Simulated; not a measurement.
Single-point calculation of SiH₃ClF (charge −1)

- system: SiH₃ClF, charge −1
- method: RKS PBE0-D4/def2-TZVPPD

The geometry is a complex of two molecules. The geometry comes from this level: PBE0-D4/def2-TZVP.

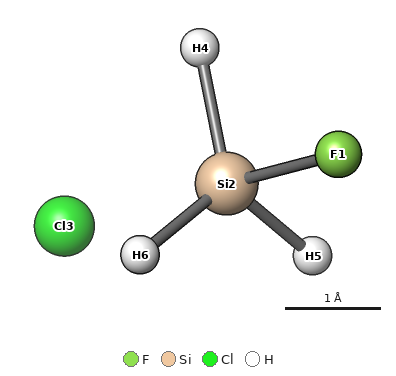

The structure (ball-and-stick view, seen at a tilt; atoms are numbered from 1 in the order of the input).

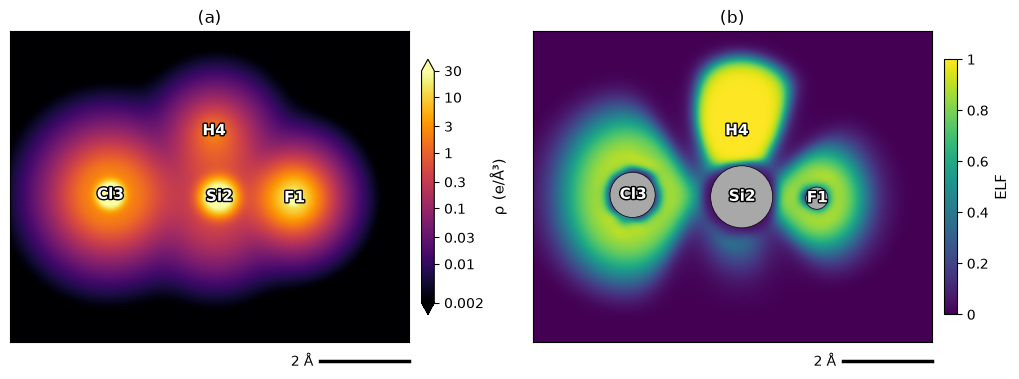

(a) total electron density; (b) ELF on the plane of atoms F1, Si2 and H4. Grey discs, where drawn, cover atomic cores. The plane passes through F, Si, Cl and H nuclei. Si–H (1.49 Å): ρ is about 0.82 e/Å³ halfway; the ELF climbs to about 1 towards the hydrogen, as it does in any bond to H.

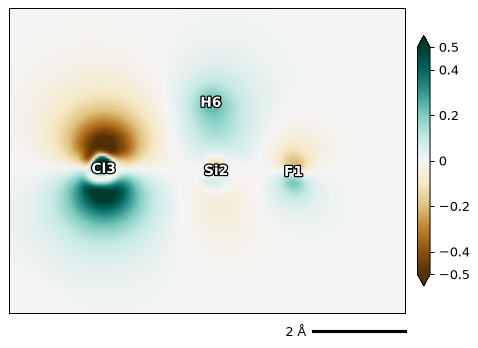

The HOMO on the plane of atoms F1, Si2 and H6 (values in Å⁻³ᐟ²; the overall sign is arbitrary). Its energy is −2.61 eV.

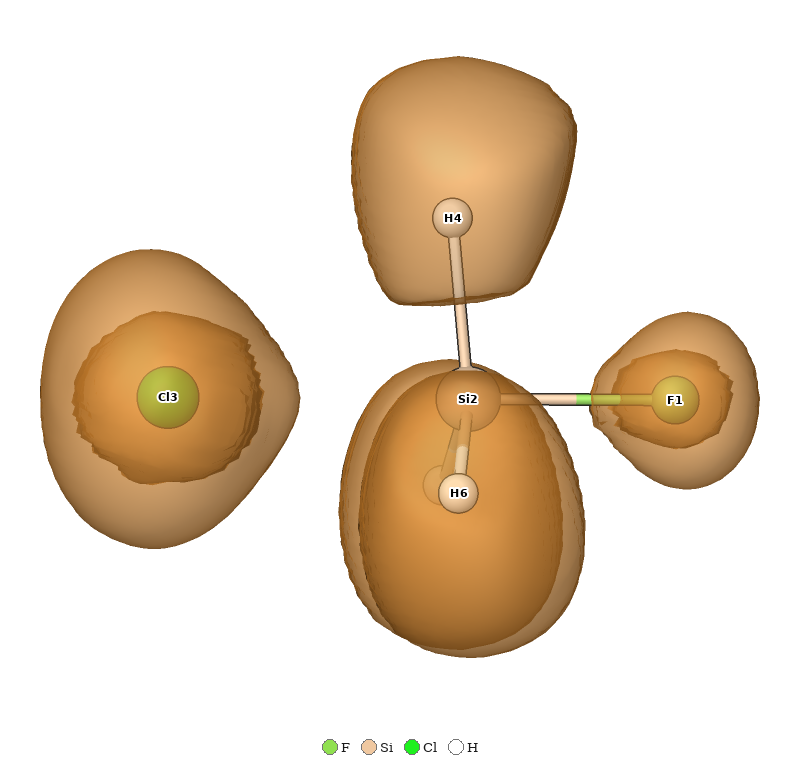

Isosurface of the electron localisation function at 0.8 (orange), seen face on. Only the valence region is drawn (cores and ρ < 0.01 e/Å³ removed). Values along some short contacts: Si2···Cl3 (2.46 Å): the ELF peaks at about 0.85 between the atoms. Si–F (1.69 Å): the ELF peaks at about 0.85 between the atoms (a shared but strongly polarised pair).

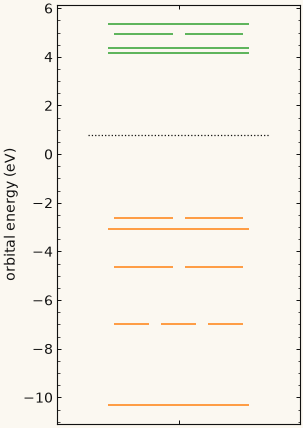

Orbital energies near the frontier; the dotted line parts filled from empty levels, and levels within 0.02 eV of each other stand side by side. Highest filled −2.61 eV, lowest empty 4.14 eV, 6.75 eV apart.

The input and output of the run follow.

**Input file**
```yaml
crystal:
  periodic: [false, false, false]
  atoms:
    - {symbol: F, position_ang: [-0.978418, -0.541348, -1.525495]}
    - {symbol: Si, position_ang: [-0.102416, -0.056675, -0.159663]}
    - {symbol: Cl, position_ang: [1.170180, 0.647463, 1.824419]}
    - {symbol: H, position_ang: [0.316197, -1.428063, 0.232576]}
    - {symbol: H, position_ang: [0.852328, 0.805978, -0.904033]}
    - {symbol: H, position_ang: [-1.257872, 0.572645, 0.532196]}
basis:
  gaussian: {orbitals: "def2-TZVPPD.json"}
total_charge: -1
hamiltonian: {xc: pbe0, dispersion: d4}
output: {orbitals: {seedname: orbitals}}
```

Command:
```bash
dft run in.yaml --threads 2 --pin off --events-out ev --progress --plain --max-ram 5222MiB
```

**What the program printed**
```
Functional definition: PBE0
  name "PBE0"
  cite "Adamo & Barone, J. Chem. Phys. 110, 6158 (1999) doi:10.1063/1.478522"
  cite "Perdew, Burke & Ernzerhof, Phys. Rev. Lett. 77, 3865 (1996) doi:10.1103/PhysRevLett.77.3865"
  parent pbe
  parameter a = 0.25
  parameter kappa = 0.804
  parameter beta = 0.06672455060314922
  exchange = (1 - a)*pbe_x(kappa = kappa, mu = beta*pi^2/3) + a*exact_x
  correlation = pbe_c(beta = beta)
1030 factors; their error is unknown
mean field evaluation 1: about -23161.3431 eV, gradient 1.5e1 eV
mean field evaluation 2: about -23161.2693 eV, gradient 1.9e1 eV
mean field evaluation 4: about -23161.8099 eV, gradient 7.4e-1 eV
mean field evaluation 8: about -23161.8720 eV, gradient 2.4e-1 eV
mean field -23161.87210061 eV, -851.1831000166 hartree, gradient 5.5e-5 eV, S^2 0.000000; 0 other end points of the search recorded, 0 dependent functions left out
reference -23161.87214291 eV, -851.1831015712 hartree; 22, 22 occupied and 168, 168 virtual orbitals, 1030 factors
Total energy: -23161.97154527 eV, -851.1867545405 hartree
```

**Key numbers**

```tsv
quantity	value
outcome	converged
total energy	−23161.9715 eV
mean-field energy	−23161.8721 eV
dispersion energy	−0.0994 eV
SCF solution under orbital rotations	stable
HOMO	−2.61 eV
LUMO	4.14 eV
hardware	2 threads of Arm Neoverse V1, 23 GiB of memory available, shared host
wall time	2.7 s (CPU time 5.2 s)
peak memory	0.41 GiB
```
